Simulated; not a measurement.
# GaNi₃: density of states by spin

GaNi₃ in the cubic space group Pm3̄m, with a = 3.537 Å. Computed with r²SCAN (a plane-wave cutoff of 500 eV and 10 × 10 × 10 k-points); the density of states was taken on 14 × 14 × 14 k-points. Moments: Ni 0.4 μB, all in one direction; whether another order lies lower isn't shown here.

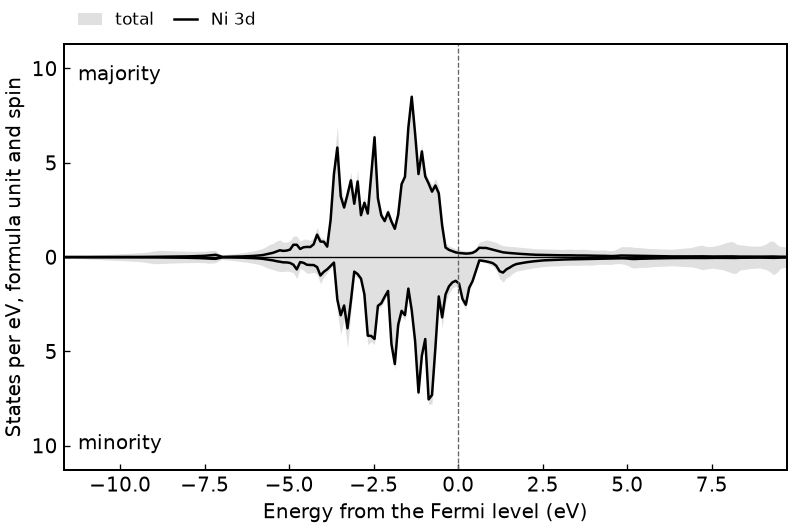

Filled majority states outnumber filled minority ones by 0.97 per formula unit: that is the net spin moment in μB. At the Fermi level the two spins have 0.40 (majority) and 1.7 (minority) states per eV and formula unit. Minority states prevail there. Averaged over filled and empty states, the Ni 3d states of the two spins are centred at −1.92 and −1.38 eV, an exchange splitting of 0.54 eV. r²SCAN tends to exaggerate moments in metals, and gives one to some in which none is measured.

The structure is taken as given: this run doesn't tell whether it is the form that the compound takes at room conditions.

Measured cost: 20 s on 4 threads of Intel Xeon Platinum 8488C (Sapphire Rapids), shared host (SCF, states at listed k-points, bands and DOS, r2SCAN, spin-polarised, GaNi3, 4 atoms, k-mesh 10×10×10, cutoff 500 eV, dense mesh 14×14×14).
